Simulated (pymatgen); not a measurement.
# NaTi₂O₄: X-ray and neutron lines compared

NaTi₂O₄ (space group Imm2, No. 44), with a = 3.402 Å, b = 4.098 Å and c = 12.429 Å (computed by DFT). The two patterns below are simulations from the same structure, for Cr Kα radiation (2.2910 Å) and neutrons of 1.494 Å (without magnetic scattering). The axis d doesn’t depend on the wavelength, so lines of the same planes stand at the same place.

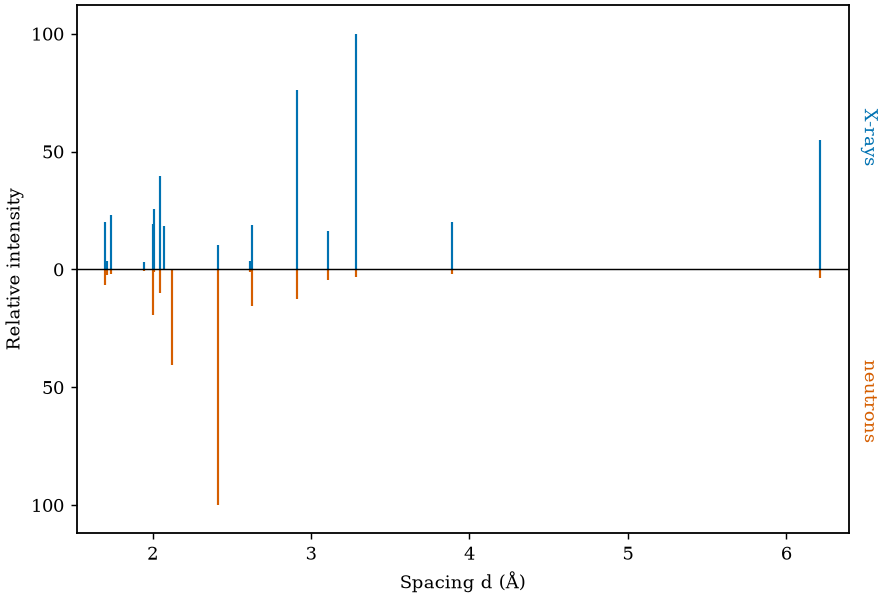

In the range that both cover, (101) (d = 3.281 Å) is the strongest line with X-rays and (112) (d = 2.412 Å) with neutrons. (112) goes from 11 % with X-rays to 100 % with neutrons. (101) goes from 100 % with X-rays to 3 % with neutrons. X-rays scatter from electrons, so Ti with 22 of them outweighs O with 8, and the atoms' scattering falls off towards small d. Neutrons scatter from nuclei, without such a fall-off, and with scattering lengths that have nothing to do with the number of electrons: −3.4 fm for Ti, 3.6 fm for Na and 5.8 fm for O. The negative sign of Ti means a phase opposite to that of the other nuclei. The X-ray pattern was computed with B factors of 1.0 to 1.2 Å², the neutron pattern with B factors of 1.2 to 1.6 Å². Both patterns are scaled to their strongest line in the range shown; lines under about 1 % are missing. Whether NaTi₂O₄ takes this structure at room conditions isn't tested here.

Wall times of the underlying runs (pymatgen, NaTi2O4), all on 1 thread of Arm Neoverse V1, shared host:

| run | wall time |
| --- | --- |
| X-ray powder pattern | 1.5 s |
| neutron powder pattern | 1.4 s |
